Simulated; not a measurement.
# Charge state −1 of H_i (bond centre, by O) in NbPO5 (P4/n)

Aim: the structure, spin and electronic states of H_i (bond centre, by O) in NbPO5 (P4/n) with charge −1. The model is a cell of 84 host atoms with 1 H put in.

Calculated with an electronic-structure code; plane-wave PAW DFT, LDA; relaxation and single points of a defect supercell at fixed charge in a uniform background.

**1. The structure**

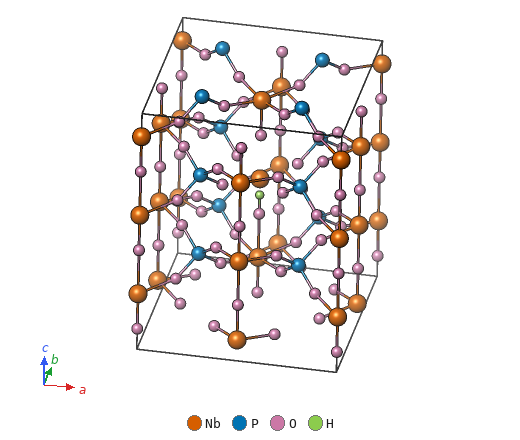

Start, viewed slightly off an axis; niobium orange, phosphorus blue, oxygen pink, hydrogen green. Some periodic images of atoms are drawn too.

The cell holds 85 atoms: 12 Nb, 12 P, 60 O and 1 H. Cell: a = 9.048 Å, b = 9.048 Å, c = 11.958 Å, α = 90.0°, β = 90.0°, γ = 90.0°. It derives from NbPO5 (space group P4/n). Nearest the centre at fractional (0.250, 0.750, 0.671): H85 at 0.00 Å, Nb57 at 0.82 Å, O37 at 0.96 Å, O77 at 2.22 Å, O79 at 2.22 Å, O81 at 2.22 Å, O83 at 2.22 Å, O65 at 3.03 Å. The cell carries charge −1.

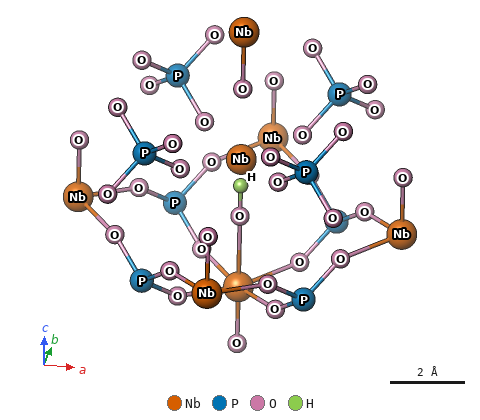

The atoms within 5 Å of the centre.

Screening for the image-charge correction: ε∞ = (4.27, 4.27, 4.29), ε0 = (14.26, 14.26, 9.26), computed on the host (DFPT, LDA).

The cell's shortest repeat is 9.0 Å.

**2. Relaxation, LDA**

Each atom starts 0.08 Å or so off its site in a random direction: a symmetric start keeps its symmetry, and would miss off-centre moves and Jahn–Teller distortions. Forces are taken at the zone centre alone. The cell holds 1 electron more than the neutral one, with a uniform background that keeps it neutral on the whole.

The input, qm1.relax/input.yaml:

```yaml
crystal:
  lattice:
    - [6.39761135, 6.39761135, 0.0]
    - [-6.39761135, 6.39761135, 0.0]
    - [0.0, 0.0, 11.95752969]
  atoms:
    - { symbol: Nb, position: [0.25, 0.75, 0.07347999] }
    - { symbol: Nb, position: [0.75, 0.25, 0.07347999] }
    - { symbol: Nb, position: [0.25, 0.25, 0.25985334] }
    - { symbol: Nb, position: [0.75, 0.75, 0.25985334] }
    - { symbol: P, position: [0.0, 0.5, 0.16666667] }
    - { symbol: P, position: [0.5, 0.0, 0.16666667] }
    - { symbol: P, position: [0.0, 0.0, 0.16666667] }
    - { symbol: P, position: [0.5, 0.5, 0.16666667] }
    - { symbol: O, position: [0.25, 0.75, 0.25814948] }
    - { symbol: O, position: [0.75, 0.25, 0.25814948] }
    - { symbol: O, position: [0.25, 0.25, 0.07518386] }
    - { symbol: O, position: [0.75, 0.75, 0.07518386] }
    - { symbol: O, position: [0.40879793, 0.39639752, 0.23997512] }
    - { symbol: O, position: [0.90879793, 0.89639752, 0.23997512] }
    - { symbol: O, position: [0.09120207, 0.10360248, 0.23997512] }
    - { symbol: O, position: [0.59120207, 0.60360248, 0.23997512] }
    - { symbol: O, position: [0.10360248, 0.40879793, 0.23997512] }
    - { symbol: O, position: [0.60360248, 0.90879793, 0.23997512] }
    - { symbol: O, position: [0.39639752, 0.09120207, 0.23997512] }
    - { symbol: O, position: [0.89639752, 0.59120207, 0.23997512] }
    - { symbol: O, position: [0.09120207, 0.60360248, 0.09335822] }
    - { symbol: O, position: [0.59120207, 0.10360248, 0.09335822] }
    - { symbol: O, position: [0.40879793, 0.89639752, 0.09335822] }
    - { symbol: O, position: [0.90879793, 0.39639752, 0.09335822] }
    - { symbol: O, position: [0.39639752, 0.59120207, 0.09335822] }
    - { symbol: O, position: [0.89639752, 0.09120207, 0.09335822] }
    - { symbol: O, position: [0.10360248, 0.90879793, 0.09335822] }
    - { symbol: O, position: [0.60360248, 0.40879793, 0.09335822] }
    - { symbol: Nb, position: [0.25, 0.75, 0.40681332] }
    - { symbol: Nb, position: [0.75, 0.25, 0.40681332] }
    - { symbol: Nb, position: [0.25, 0.25, 0.59318668] }
    - { symbol: Nb, position: [0.75, 0.75, 0.59318668] }
    - { symbol: P, position: [0.0, 0.5, 0.5] }
    - { symbol: P, position: [0.5, 0.0, 0.5] }
    - { symbol: P, position: [0.0, 0.0, 0.5] }
    - { symbol: P, position: [0.5, 0.5, 0.5] }
    - { symbol: O, position: [0.25, 0.75, 0.59148281] }
    - { symbol: O, position: [0.75, 0.25, 0.59148281] }
    - { symbol: O, position: [0.25, 0.25, 0.40851719] }
    - { symbol: O, position: [0.75, 0.75, 0.40851719] }
    - { symbol: O, position: [0.40879793, 0.39639752, 0.57330845] }
    - { symbol: O, position: [0.90879793, 0.89639752, 0.57330845] }
    - { symbol: O, position: [0.09120207, 0.10360248, 0.57330845] }
    - { symbol: O, position: [0.59120207, 0.60360248, 0.57330845] }
    - { symbol: O, position: [0.10360248, 0.40879793, 0.57330845] }
    - { symbol: O, position: [0.60360248, 0.90879793, 0.57330845] }
    - { symbol: O, position: [0.39639752, 0.09120207, 0.57330845] }
    - { symbol: O, position: [0.89639752, 0.59120207, 0.57330845] }
    - { symbol: O, position: [0.09120207, 0.60360248, 0.42669155] }
    - { symbol: O, position: [0.59120207, 0.10360248, 0.42669155] }
    - { symbol: O, position: [0.40879793, 0.89639752, 0.42669155] }
    - { symbol: O, position: [0.90879793, 0.39639752, 0.42669155] }
    - { symbol: O, position: [0.39639752, 0.59120207, 0.42669155] }
    - { symbol: O, position: [0.89639752, 0.09120207, 0.42669155] }
    - { symbol: O, position: [0.10360248, 0.90879793, 0.42669155] }
    - { symbol: O, position: [0.60360248, 0.40879793, 0.42669155] }
    - { symbol: Nb, position: [0.25, 0.75, 0.74014666] }
    - { symbol: Nb, position: [0.75, 0.25, 0.74014666] }
    - { symbol: Nb, position: [0.25, 0.25, 0.92652001] }
    - { symbol: Nb, position: [0.75, 0.75, 0.92652001] }
    - { symbol: P, position: [0.0, 0.5, 0.83333333] }
    - { symbol: P, position: [0.5, 0.0, 0.83333333] }
    - { symbol: P, position: [0.0, 0.0, 0.83333333] }
    - { symbol: P, position: [0.5, 0.5, 0.83333333] }
    - { symbol: O, position: [0.25, 0.75, 0.92481614] }
    - { symbol: O, position: [0.75, 0.25, 0.92481614] }
    - { symbol: O, position: [0.25, 0.25, 0.74185052] }
    - { symbol: O, position: [0.75, 0.75, 0.74185052] }
    - { symbol: O, position: [0.40879793, 0.39639752, 0.90664178] }
    - { symbol: O, position: [0.90879793, 0.89639752, 0.90664178] }
    - { symbol: O, position: [0.09120207, 0.10360248, 0.90664178] }
    - { symbol: O, position: [0.59120207, 0.60360248, 0.90664178] }
    - { symbol: O, position: [0.10360248, 0.40879793, 0.90664178] }
    - { symbol: O, position: [0.60360248, 0.90879793, 0.90664178] }
    - { symbol: O, position: [0.39639752, 0.09120207, 0.90664178] }
    - { symbol: O, position: [0.89639752, 0.59120207, 0.90664178] }
    - { symbol: O, position: [0.09120207, 0.60360248, 0.76002488] }
    - { symbol: O, position: [0.59120207, 0.10360248, 0.76002488] }
    - { symbol: O, position: [0.40879793, 0.89639752, 0.76002488] }
    - { symbol: O, position: [0.90879793, 0.39639752, 0.76002488] }
    - { symbol: O, position: [0.39639752, 0.59120207, 0.76002488] }
    - { symbol: O, position: [0.89639752, 0.09120207, 0.76002488] }
    - { symbol: O, position: [0.10360248, 0.90879793, 0.76002488] }
    - { symbol: O, position: [0.60360248, 0.40879793, 0.76002488] }
    - { symbol: H, position: [0.25, 0.75, 0.671384] }
  host:
    repeats: [1, 1, 3]
    atoms:
      - { symbol: Nb, position: [0.25, 0.75, 0.22043997] }
      - { symbol: Nb, position: [0.75, 0.25, 0.22043997] }
      # ... 26 more atoms of the perfect host
total_charge: -1
basis:
  ecutwfc: 420
  xc_grid: 2
hamiltonian:
  xc: lda
kpoints:
  mp_grid: { grid: [1, 1, 1] }
scf:
  occupations: { method: fixed }
  max_iter: 100
output:
  forces: true
  charged_corrections:
    epsilon: [4.27, 4.27, 4.29]
    static_epsilon: [14.26, 14.26, 9.26]
    defect_position: [0.25, 0.75, 0.671384]
relax:
  f_tol: 0.03
  max_steps: 80
  random_displacement: { amplitude: 0.08, seed: 6953 }
checkpoint:
  write: "../qm1.relax.run"
  compress: false
  write_wavefunctions: true
  write_every: 100000
```

On the command line:

```sh
dft run input.yaml --threads 4 --pin off --max-ram 6594MiB --backend cpu --events-out ev --progress --plain --runs-dir out
```

Numbers of over 12 decimals in the logs are rounded to 6 here.

Output:

```text
[... repeated set-up lines and file paths are left out, and long positions are rounded to six places ...]
Engine: dft, aarch64-unknown-linux-gnu
Pseudopotentials: kind: paw
Pseudopotential: Nb, paw, valence charge 13, recommended cutoff 420 eV (normal), Nb.paw
Pseudopotential: P, paw, valence charge 5, recommended cutoff 420 eV (normal), P.paw
Pseudopotential: O, paw, valence charge 6, recommended cutoff 420 eV (normal), O.paw
Pseudopotential: H, paw, valence charge 1, recommended cutoff 420 eV (normal), H.paw
Functional definition: SPW92
  exchange = slater_x
  correlation = pw_c
Crystal: 85 atoms, lattice volume = 978.830 Å³
Basis set: ecut = 420 eV, 19123 PW (Γ), exchange–correlation on 128×128×160 points (8 copies of the dense FFT grid, shifted against one another)
Bands: 374, of which v1, the nominal top of the filled ones, is band 289 counted from 1 (288 counted from 0)
Symmetry: 1 space group operations
k-points: 1
Non-local potential: Nb, projectors of the file, l = 0: 3, l = 1: 2, l = 2: 2, l = 3: 1
Non-local potential: P, projectors of the file, l = 0: 2, l = 1: 2, l = 2: 2
Non-local potential: O, projectors of the file, l = 0: 2, l = 1: 2, l = 2: 1
Non-local potential: H, projectors of the file, l = 0: 2, l = 1: 1
PAW form: soft (Blöchl's): semilocal exchange-correlation on the pseudo side does not see the compensation charge
PAW frozen core: Nb, regenerated for the run's functional, and the local potential with it (the file was generated under x = pbe(κ = 0.804, μ = 0.219515), c = pbe(β = 0.066725))
PAW frozen core: P, regenerated for the run's functional, and the local potential with it (the file was generated under x = pbe(κ = 0.804, μ = 0.219515), c = pbe(β = 0.066725))
PAW frozen core: O, regenerated for the run's functional, and the local potential with it (the file was generated under x = pbe(κ = 0.804, μ = 0.219515), c = pbe(β = 0.066725))
PAW one-centre angular grid: Nb, 590 points (default); XC on 64 Gauss nodes
PAW one-centre angular grid: P, 110 points (default); XC on 64 Gauss nodes
PAW one-centre angular grid: O, 110 points (default); XC on 64 Gauss nodes
PAW one-centre angular grid: H, 110 points (default); XC on 64 Gauss nodes
Initial density: superposition of atomic densities (neutral atoms scaled as one to the charged cell's electrons: chi_scale 0, normalization atom), corrected by the library's trained network
Initial wavefunctions: pseudopotential atomic-orbital guess
Functional: x = slater, c = lda
SCF iter   1: F=—  HF=-95421.074845 eV  |F-HF|=—  |Δ(HF+E_count)|=         —  Δρ=1.41e-1  dr2=5.64e2  ethr=1.77e-3  ⟨swp⟩=6.0  Hψ=1415  notcnv=0  defer=83
preconditioner: auto → Resta (q_TF=auto, 2.499 Å⁻¹)  ε∞=4.8  [insulator: Δε(μ)=0.032 eV  Ē_g=13.401 eV  n_scr=244 (ndim 8)  ℏωp=26.0 eV  f_vac=0.075  ε∞_Penn≈4.8]
SCF iter   2: F=—  HF=-95405.716430 eV  |F-HF|=—  |Δ(HF+E_count)|=    1.54e1  Δρ=1.12e-1  dr2=1.58e2  ethr=1.77e-3  ⟨swp⟩=6.0  Hψ=947  notcnv=0  defer=83
SCF iter   3: F=—  HF=-95375.674055 eV  |F-HF|=—  |Δ(HF+E_count)|=    3.00e1  Δρ=4.69e-2  dr2=3.07e1  ethr=1.77e-3  ⟨swp⟩=8.0  Hψ=1342  notcnv=0  defer=79
SCF iter   4: F=—  HF=-95371.555898 eV  |F-HF|=—  |Δ(HF+E_count)|=    4.12e0  Δρ=4.07e-2  dr2=3.51e1  ethr=1.77e-3  ⟨swp⟩=5.0  Hψ=1114  notcnv=0  defer=81
SCF iter   5: F=—  HF=-95370.744703 eV  |F-HF|=—  |Δ(HF+E_count)|=   8.11e-1  Δρ=2.70e-2  dr2=1.66e1  ethr=1.77e-3  ⟨swp⟩=5.0  Hψ=987  notcnv=0  defer=83
SCF iter   6: F=—  HF=-95368.805217 eV  |F-HF|=—  |Δ(HF+E_count)|=    1.94e0  Δρ=2.03e-2  dr2=1.04e1  ethr=1.77e-3  ⟨swp⟩=5.0  Hψ=680  notcnv=0  defer=82
SCF iter   7: F=—  HF=-95368.933241 eV  |F-HF|=—  |Δ(HF+E_count)|=   1.28e-1  Δρ=1.70e-2  dr2=6.63e0  ethr=1.77e-3  ⟨swp⟩=4.0  Hψ=395  notcnv=0  defer=82
SCF iter   8: F=—  HF=-95368.516862 eV  |F-HF|=—  |Δ(HF+E_count)|=   4.16e-1  Δρ=1.04e-2  dr2=2.02e0  ethr=1.15e-3  ⟨swp⟩=6.0  Hψ=358  notcnv=0  defer=82
SCF iter   9: F=—  HF=-95368.399703 eV  |F-HF|=—  |Δ(HF+E_count)|=   1.17e-1  Δρ=1.10e-2  dr2=1.45e0  ethr=3.49e-4  ⟨swp⟩=5.0  Hψ=458  notcnv=0  defer=83
SCF iter  10: F=—  HF=-95368.397763 eV  |F-HF|=—  |Δ(HF+E_count)|=   1.94e-3  Δρ=1.25e-2  dr2=3.34e0  ethr=2.51e-4  ⟨swp⟩=6.0  Hψ=370  notcnv=0  defer=82  recentre
[...]
SCF iter  91: F=—  HF=-95368.224481 eV  |F-HF|=—  |Δ(HF+E_count)|=   1.44e-3  Δρ=2.60e-3  dr2=4.41e-2  ethr=5.93e-6  ⟨swp⟩=1.0  Hψ=297  notcnv=0  defer=80
SCF iter  92: F=—  HF=-95368.225134 eV  |F-HF|=—  |Δ(HF+E_count)|=   6.53e-4  Δρ=8.00e-3  dr2=4.63e-1  ethr=5.93e-6  ⟨swp⟩=1.0  Hψ=297  notcnv=0  defer=81  recentre
SCF iter  93: F=—  HF=-95368.225223 eV  |F-HF|=—  |Δ(HF+E_count)|=   8.96e-5  Δρ=7.37e-3  dr2=3.91e-1  ethr=5.93e-6  ⟨swp⟩=2.0  Hψ=395  notcnv=0  defer=78
SCF iter  94: F=—  HF=-95368.224531 eV  |F-HF|=—  |Δ(HF+E_count)|=   6.92e-4  Δρ=7.46e-3  dr2=4.84e-1  ethr=5.93e-6  ⟨swp⟩=1.0  Hψ=297  notcnv=0  defer=78
SCF iter  95: F=—  HF=-95368.224505 eV  |F-HF|=—  |Δ(HF+E_count)|=   2.58e-5  Δρ=7.20e-3  dr2=1.01e0  ethr=5.93e-6  ⟨swp⟩=1.0  Hψ=297  notcnv=0  defer=80
SCF iter  96: F=—  HF=-95368.224558 eV  |F-HF|=—  |Δ(HF+E_count)|=   5.29e-5  Δρ=3.36e-3  dr2=1.23e-1  ethr=5.93e-6  ⟨swp⟩=2.0  Hψ=298  notcnv=0  defer=80
SCF iter  97: F=—  HF=-95368.224472 eV  |F-HF|=—  |Δ(HF+E_count)|=   8.56e-5  Δρ=2.55e-3  dr2=3.43e-2  ethr=5.93e-6  ⟨swp⟩=2.0  Hψ=304  notcnv=0  defer=78
SCF iter  98: F=—  HF=-95368.226265 eV  |F-HF|=—  |Δ(HF+E_count)|=   1.79e-3  Δρ=4.41e-3  dr2=3.37e-1  ethr=5.93e-6  ⟨swp⟩=2.0  Hψ=740  notcnv=0  recentre
SCF iter  99: F=—  HF=-95368.226266 eV  |F-HF|=—  |Δ(HF+E_count)|=   1.51e-6  Δρ=4.96e-3  dr2=4.50e-1  ethr=5.93e-6  ⟨swp⟩=2.0  Hψ=676  notcnv=0
SCF iter 100: F=—  HF=-95368.226255 eV  |F-HF|=—  |Δ(HF+E_count)|=   1.18e-5  Δρ=5.26e-3  dr2=5.17e-1  ethr=5.93e-6  ⟨swp⟩=1.0  Hψ=675  notcnv=0
Error: did not converge after 100 iterations: dr2 = 5.17e-1 (threshold 2.25e-5), under the density mixer `msr1`, which `scf.mixing.algorithm: auto` chose by the deck's other keys (type `scf.mixing.algorithm: msr1` to keep it); [...]
```

It took 51 s on 4 threads of Arm Neoverse V2, shared host; peak memory 1.1 GiB.

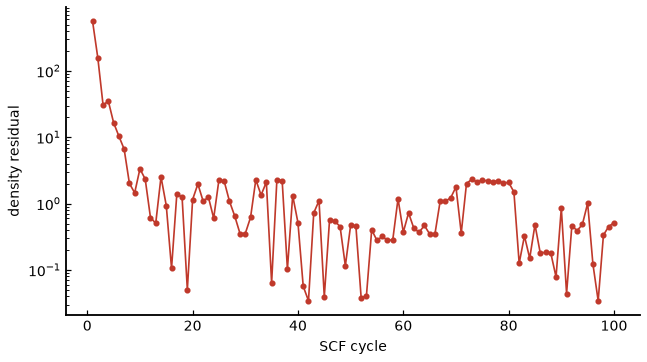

Residual by cycle in this run.

No converged result was reached; the numbers in the log don't describe the system.

After 100 cycles the residual stands at 0.52, against 0.46 at cycle 51 and a least value of 0.034. The cap of 100 cycles in the input ended the loop.

The program's message: “Error: did not converge after 100 iterations: dr2 = 5.17e-1 (threshold 2.25e-5), under the density mixer `msr1`, which `scf.mixing.algorithm: auto` chose by the deck's other keys (type `scf.mixing.alg …”

(Part 1 of 3 ends here.)

[Logs are printed without paths, hosts, clocks, repeated set-up lines and the standing remarks that a program may print on its own settings, such as how far it seeks lower states.]

[Hosts, paths, dates, database ids (printed as entryN), source tags and the programs' standing remarks are cut or masked in the printed files.]

[A defect's name tells the site on which it was built; relaxed atoms can leave that site.]

[For some hosts the program warned that the k-mesh of the response run may be too coarse for force constants and the static dielectric constant; such warnings are not shown here.]
